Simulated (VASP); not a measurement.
# MnS with revPBE: from relaxation to properties

Aim: relax MnS, then compute properties on the relaxed cell. The steps: relaxing cell and atoms (revPBE), density, ELF and potential (revPBE), band structure (revPBE), density of states (revPBE), zone-centre phonons (revPBE), electric field gradients (revPBE) and band structure (revPBE), changed input. The start is a computed cell from the Materials Project.

Calculated with VASP 6.6.1; revPBE, spin-polarised from a ferromagnetic start (one magnetic atom a cell); plane waves and PAW (Mn_pv, S), in the first sound run; inputs show where later runs differ.

### 1. Starting point

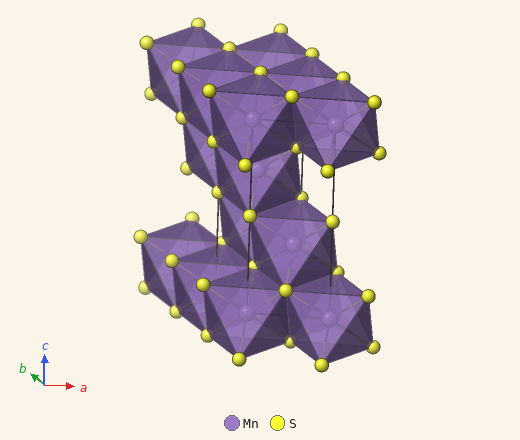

The starting structure, seen slightly off an axis (manganese light purple, sulfur yellow). 1×2×1 cells are drawn. This picture shows the conventional cell, with its axes. Some periodic images of atoms are drawn too.

### 2. Relaxing cell and atoms (revPBE)

Properties are meant for the cell that this level of theory prefers, so cell and atoms are relaxed first (ISIF = 3) until forces and stress are small; EDIFFG sets the threshold. revPBE by itself binds more weakly than PBE and expands cells; dispersion terms fitted to it are the larger for that.

INCAR reads:

```
SYSTEM = MnS
PREC = Accurate
ENCUT = 400
EDIFF = 1E-06
NELM = 100
ISMEAR = 0
SIGMA = 0.05
LREAL = .FALSE.
ALGO = Normal
GGA = RE
ISPIN = 2
MAGMOM = 4 0
LMAXMIX = 4
LORBIT = 11
LWAVE = .FALSE.
LCHARG = .FALSE.
IBRION = 2
NSW = 60
ISIF = 3
EDIFFG = -0.01
```

POSCAR reads:

```
MnS
1.0
    1.8299960138      1.0565486912      2.9709202777
   -1.8299960138      1.0565486912      2.9709202777
    0.0000000000     -2.1130973823      2.9709202777
Mn S
1 1
Direct
    0.0000000000      0.0000000000      0.0000000000
    0.5000000000      0.5000000000      0.5000000000
```

KPOINTS reads:

```
Automatic mesh
0
Gamma
8 8 8
0 0 0
```

PAW data sets: Mn_pv and S (PBE family, release 64).

The run is started by

```
> mpirun -np 1 vasp_std
```

What it wrote:

```text
[banner, memory and clock lines left out]
running    1 mpi-ranks, on    1 nodes
 distrk:  each k-point on    1 cores,    1 groups
 distr:  one band on    1 cores,    1 groups

 POSCAR found type information on POSCAR MnS
 POSCAR found :  2 types and       2 ions
|                                                                             |
|               ----> ADVICE to this user running VASP <----                  |
|                                                                             |
|     You enforced a specific xc type in the INCAR file but a different       |
|     [... a line on the potential file left out ...]
|     I HOPE YOU KNOW WHAT YOU ARE DOING!                                     |
|                                                                             |

 LDA part: xc-table for (Slater+PW92), standard interpolation
 POSCAR, INCAR and KPOINTS ok, starting setup
 FFT: planning ... GRIDC
 FFT: planning ... GRID_SOFT
 FFT: planning ... GRID
 WAVECAR not read
 entering main loop
       N       E                     dE             d eps       ncg     rms          rms(c)
DAV:   1     0.119243230938E+03    0.11924E+03   -0.94838E+03  4108   0.109E+03
DAV:   2    -0.924765306170E+01   -0.12849E+03   -0.12281E+03  4215   0.302E+02
DAV:   3    -0.145346847439E+02   -0.52870E+01   -0.52581E+01  4769   0.685E+01
DAV:   4    -0.145997232676E+02   -0.65039E-01   -0.65015E-01  4679   0.786E+00
DAV:   5    -0.146009646114E+02   -0.12413E-02   -0.12413E-02  4899   0.110E+00    0.120E+01
DAV:   6    -0.135693688493E+02    0.10316E+01   -0.83563E+00  4090   0.361E+01    0.112E+01
DAV:   7    -0.135359505781E+02    0.33418E-01   -0.87480E-01  3954   0.137E+01    0.650E+00
DAV:   8    -0.135434948338E+02   -0.75443E-02   -0.53867E-02  4832   0.235E+00    0.339E+00
DAV:   9    -0.135395856760E+02    0.39092E-02   -0.13522E-02  4313   0.143E+00    0.286E-01
DAV:  10    -0.135402009324E+02   -0.61526E-03   -0.27384E-03  4517   0.468E-01    0.127E-01
DAV:  11    -0.135402309613E+02   -0.30029E-04   -0.25132E-04  4368   0.157E-01    0.949E-02
DAV:  12    -0.135402716103E+02   -0.40649E-04   -0.69407E-05  4348   0.706E-02    0.714E-02
DAV:  13    -0.135402826322E+02   -0.11022E-04   -0.11966E-05  4677   0.315E-02    0.345E-02
DAV:  14    -0.135402882563E+02   -0.56241E-05   -0.14097E-05  4089   0.406E-02    0.102E-02
DAV:  15    -0.135402890120E+02   -0.75568E-06   -0.12692E-06  3839   0.982E-03
   1 F= -.13540289E+02 E0= -.13539951E+02  d E =-.135403E+02  mag=     4.6724
 curvature:   0.00 expect dE= 0.000E+00 dE for cont linesearch  0.000E+00
 trial: gam= 0.00000 g(F)=  0.347E-61 g(S)=  0.296E-03 ort = 0.000E+00 (trialstep = 0.100E+01)
 search vector abs. value=  0.296E-03
 bond charge predicted
       N       E                     dE             d eps       ncg     rms          rms(c)
DAV:   1    -0.135433962833E+02   -0.31080E-02   -0.59545E-02  3900   0.327E+00    0.543E-01
DAV:   2    -0.135406800524E+02    0.27162E-02   -0.11342E-02  4061   0.180E+00    0.499E-01
DAV:   3    -0.135405799553E+02    0.10010E-03   -0.53033E-04  4307   0.313E-01    0.139E-01
DAV:   4    -0.135404954756E+02    0.84480E-04   -0.23572E-04  4720   0.109E-01    0.672E-02
DAV:   5    -0.135404705294E+02    0.24946E-04   -0.36739E-05  4404   0.736E-02    0.401E-02
DAV:   6    -0.135404655762E+02    0.49532E-05   -0.65915E-06  4761   0.266E-02    0.186E-02
DAV:   7    -0.135404652247E+02    0.35150E-06   -0.11235E-06  2760   0.126E-02
   2 F= -.13540465E+02 E0= -.13540109E+02  d E =-.176213E-03  mag=     4.6733
[...]
3 F= -.13540446E+02 E0= -.13540070E+02  d E =-.156996E-03  mag=     4.6749
[...]
4 F= -.13540471E+02 E0= -.13540108E+02  d E =-.182390E-03  mag=     4.6740
 curvature:  -0.44 expect dE=-0.294E-04 dE for cont linesearch -0.149E-06
 trial: gam= 0.25655 g(F)=  0.384E-59 g(S)=  0.661E-04 ort =-0.997E-05 (trialstep = 0.107E+01)
 search vector abs. value=  0.805E-04
 bond charge predicted
       N       E                     dE             d eps       ncg     rms          rms(c)
DAV:   1    -0.135409085893E+02   -0.43710E-03   -0.12149E-02  4173   0.123E+00    0.190E-01
DAV:   2    -0.135405767593E+02    0.33183E-03   -0.12609E-03  4194   0.571E-01    0.160E-01
DAV:   3    -0.135405518724E+02    0.24887E-04   -0.66464E-05  4446   0.114E-01    0.621E-02
DAV:   4    -0.135405302282E+02    0.21644E-04   -0.32549E-05  4846   0.504E-02    0.252E-02
DAV:   5    -0.135405257352E+02    0.44930E-05   -0.73635E-06  4340   0.377E-02    0.128E-02
DAV:   6    -0.135405257710E+02   -0.35801E-07   -0.16361E-06  2684   0.113E-02
   5 F= -.13540526E+02 E0= -.13540169E+02  d E =-.543694E-04  mag=     4.6734
 trial-energy change:   -0.000054  1 .order   -0.000048   -0.000068   -0.000029
 step:   1.4230(harm=  1.8673)  dis= 0.00000  next Energy=   -13.540531 (dE=-0.595E-04)
 reached required accuracy - stopping structural energy minimisation
```

Wall time 86 s (1 MPI rank of Intel Xeon Platinum 8488C (Sapphire Rapids), shared host); peak memory 0.17 GiB.

The logs omit lines about the potential files and the build; timing stands in the text.

OUTCAR, selected parts (step 2):

```text
ion  position               nearest neighbor table
   1  0.000  0.000  0.000-   2 2.58   2 2.58   2 2.58   2 2.58   2 2.58   2 2.58
   2  0.500  0.500  0.500-   1 2.58   1 2.58   1 2.58   1 2.58   1 2.58   1 2.58

  LATTYP: Found a trigonal (rhomboedric) cell.
 ALAT       =     3.6457575130
 COS(alpha) =     0.4960879726

 Subroutine GETGRP returns: Found 12 space group operations
 (whereof 12 operations were pure point group operations)

The static configuration has the point symmetry D_3d.

 Found     65 irreducible k-points:

   k-points           NKPTS =     65   k-points in BZ     NKDIM =     65   number of bands    NBANDS=     15

   dimension x,y,z NGX =    24 NGY =   24 NGZ =   24
   dimension x,y,z NGXF=    48 NGYF=   48 NGZF=   48

   ENCUT  =  400.0 eV  29.40 Ry    5.42 a.u.   5.95  5.95  5.95*2*pi/ulx,y,z

   NELECT =      19.0000    total number of electrons

 k-points in reciprocal lattice and weights: Automatic mesh
   0.00000000  0.00000000  0.00000000       0.002
   0.12500000  0.00000000  0.00000000       0.012
   0.25000000  0.00000000  0.00000000       0.012
   0.37500000  0.00000000 -0.00000000       0.012
   0.50000000  0.00000000  0.00000000       0.006
   0.12500000  0.12500000  0.00000000       0.012
   0.25000000  0.12500000 -0.00000000       0.023
   0.37500000  0.12500000  0.00000000       0.023
   0.50000000  0.12500000 -0.00000000       0.023
[...]
-0.37500000  0.50000000  0.37500000       0.012
   0.50000000  0.50000000  0.50000000       0.002

 average (electrostatic) potential at core
       1 -68.3793       2 -85.1115

 E-fermi :   7.0475

 spin component 1
 k-point     1 :       0.0000    0.0000    0.0000
  band No.  band energies     occupation
    ...
      8       3.6444      1.00000
      9       3.6444      1.00000
     10       5.0591      1.00000
     11       5.0591      1.00000
     12       5.0675      1.00000
     13       8.8910      0.00000
     14      15.5779      0.00000
     15      15.5779      0.00000

 k-point     2 :       0.1250    0.0000    0.0000
  band No.  band energies     occupation
    ...
      8       3.6357      1.00000
      9       3.6369      1.00000
     10       4.5167      1.00000
     11       5.5731      1.00000
     12       5.5782      1.00000
     13       9.8082      0.00000
     14      14.4871      0.00000
     15      15.4479      0.00000

 k-point     3 :       0.2500    0.0000    0.0000
  band No.  band energies     occupation
    ...
      8       3.8142      1.00000
      9       3.8157      1.00000
     10       4.3205      1.00000
     11       6.4124      1.00000
     12       6.4149      1.00000
     13      10.6665      0.00000
     14      14.0174      0.00000
     15      14.1834      0.00000

 k-point     4 :       0.3750    0.0000   -0.0000
  band No.  band energies     occupation
    ...
      6       2.1506      1.00000
      7       2.1549      1.00000
      8       4.0056      1.00000
      9       4.0071      1.00000
     10       4.4122      1.00000
     11       7.1170      0.02466
     12       7.1172      0.02428
     13      10.1772      0.00000
     14      12.8896      0.00000
     15      12.8982      0.00000

 k-point     5 :       0.5000    0.0000    0.0000
  band No.  band energies     occupation
    ...
      6       2.0013      1.00000
      7       2.0058      1.00000
      8       4.0883      1.00000
      9       4.0899      1.00000
     10       4.4801      1.00000
     11       7.4117      0.00000
     12       7.4126      0.00000
     13       9.8345      0.00000
     14      12.3714      0.00000
     15      12.3807      0.00000

 k-point     6 :       0.1250    0.1250    0.0000
  band No.  band energies     occupation
    ...
      8       3.4696      1.00000
      9       3.6819      1.00000
     10       5.1112      1.00000
     11       5.1161      1.00000
     12       5.2596      1.00000
     13      10.2344      0.00000
     14      14.4530      0.00000
     15      15.1135      0.00000

  Total       -0.0143131     -0.0143131      0.0048647      0.0000000      0.0000000     -0.0000000
  in kB       -0.6631875     -0.6631875      0.2254024      0.0000000      0.0000000     -0.0000000
  external PRESSURE =      -0.3669908 kB  Pullay stress =       0.0000000 kB

  energy-cutoff  :      400.00
  volume of cell :       34.58
      direct lattice vectors                 reciprocal lattice vectors
     1.829041521  1.055997615  2.983808286     0.273367222  0.157828639  0.111714058
    -1.829041521  1.055997615  2.983808286    -0.273367222  0.157828639  0.111714058
     0.000000000 -2.111995229  2.983808286     0.000000000 -0.315657279  0.111714058

 POSITION                                       TOTAL-FORCE (eV/Angst)
 -----------------------------------------------------------------------------------
      0.00000      2.11200      5.96762         0.000000      0.000000     -0.000000
      0.00000      0.00000      4.47571        -0.000000     -0.000000      0.000000
 -----------------------------------------------------------------------------------
    total drift:                                0.000000      0.000000     -0.000000

  FREE ENERGIE OF THE ION-ELECTRON SYSTEM (eV)
  ---------------------------------------------------
  free  energy   TOTEN  =       -13.5405257710 eV

  energy  without entropy=      -13.5398125112  energy(sigma->0) =      -13.54016914

 reached required accuracy - stopping structural energy minimisation

 total charge
# of ion       s       p       d       tot
------------------------------------------
    1        0.215   6.168   4.931  11.314
    2        1.330   2.415   0.000   3.745
--------------------------------------------------
tot          1.544   8.584   4.931  15.059

 magnetization (x)
# of ion       s       p       d       tot
------------------------------------------
    1        0.052   0.041   4.149   4.242
    2        0.026   0.066   0.000   0.093
--------------------------------------------------
tot          0.078   0.107   4.149   4.334

[... 6 further parts left out ...]
```

The cell holds one magnetic atom, so no antiferromagnetic order fits into it. The k-mesh is coarse for a metal. LASPH is off, so gradient terms of the non-spherical density inside the spheres are left out; for open d or f shells this can shift gaps and moments. The PAW data sets were made with PBE, which is usual practice but a small mismatch for other functionals. The run keeps the 12 symmetry operations of its start, so it cannot find a distortion of lower symmetry.

Relaxation path:

```csv
step,energy less that of the first step (eV),largest force (eV/Å),pressure (GPa),volume (Å³)
1,0.0000,0.0000,0.20,34.47
2,-0.0002,0.0000,-0.02,34.57
3,-0.0002,0.0000,-0.20,34.65
4,-0.0002,0.0000,-0.11,34.61
5,-0.0002,0.0000,-0.04,34.58
```

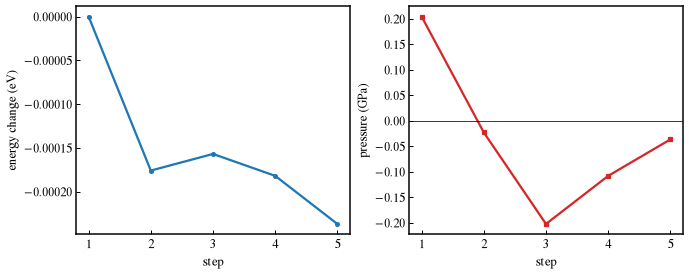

Energy and pressure along the relaxation.

```csv
cell as run,before,after,change
a (Å),3.646,3.656,+0.3 %
b (Å),3.646,3.656,+0.3 %
c (Å),3.646,3.656,+0.3 %
α (°),60.26,60.04,-0.4 %
β (°),60.26,60.04,-0.4 %
γ (°),60.26,60.04,-0.4 %
volume (Å³/atom),17.23,17.29,+0.3 %
```

The relaxed structure:

```cif
data_structure
_symmetry_space_group_name_H-M 'P 1'
_symmetry_Int_Tables_number 1
_cell_length_a 3.6556
_cell_length_b 3.6556
_cell_length_c 3.6556
_cell_angle_alpha 60.044
_cell_angle_beta 60.044
_cell_angle_gamma 60.044
_cell_volume 34.58
loop_
_atom_site_label
_atom_site_type_symbol
_atom_site_fract_x
_atom_site_fract_y
_atom_site_fract_z
_atom_site_occupancy
Mn1 Mn 0.00000 0.00000 0.00000 1
S2 S 0.50000 0.50000 0.50000 1
```

Numbers from this step:

| Property | Result |
| --- | --- |
| electrons | 19 |
| bands | 15 |
| irreducible k-points | 65 |
| symmetry operations | 12 |
| free energy (TOTEN) | -13.54 eV |
| energy at zero smearing | -13.54 eV |
| Fermi energy | 7.048 eV |
| pressure | -0.03670 GPa |
| moment of the cell, from the last line of the log | 4.673 μB |
| metallic | yes |
| SCF cycles over all ionic steps | 41 |

Spin moment in the PAW sphere by atom:

| atom | spin moment in the PAW sphere (μB) |
| --- | --- |
| Mn1 | 4.24 |
| S2 | 0.09 |

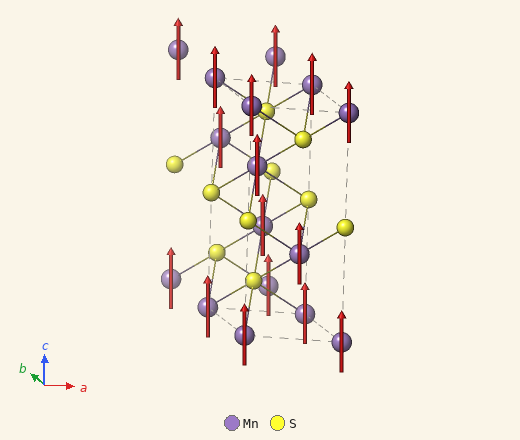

Spin moment in the PAW sphere as arrows, the longest 4.24 μB. Up and down stand for the sign. Arrows give size and sign along the axis of quantisation, drawn up and down the page. Bonds to atoms that aren't drawn are left out. 1×2×1 conventional cells are drawn. Some periodic images of atoms are drawn too.

It ends with forces that vanish by symmetry and a pressure of -0.04 GPa.

[end of part 1 of 4]

[Lines on the potential files, build, host, timing and source positions are cut from VASP's logs without a mark.]

[Logs are printed without paths, hosts, clocks, repeated set-up lines and the standing remarks that a program may print on its own settings, such as how far it seeks lower states.]

[Hosts, paths, dates, database ids (printed as entryN), source tags and the programs' standing remarks are cut or masked in the printed files.]

[A measured line is paired with the nearest computed mode of its activity, which favours agreement.]

[In band tables of VASP the shares of atoms and orbitals are scaled to a sum of 1 inside the atoms' spheres.]
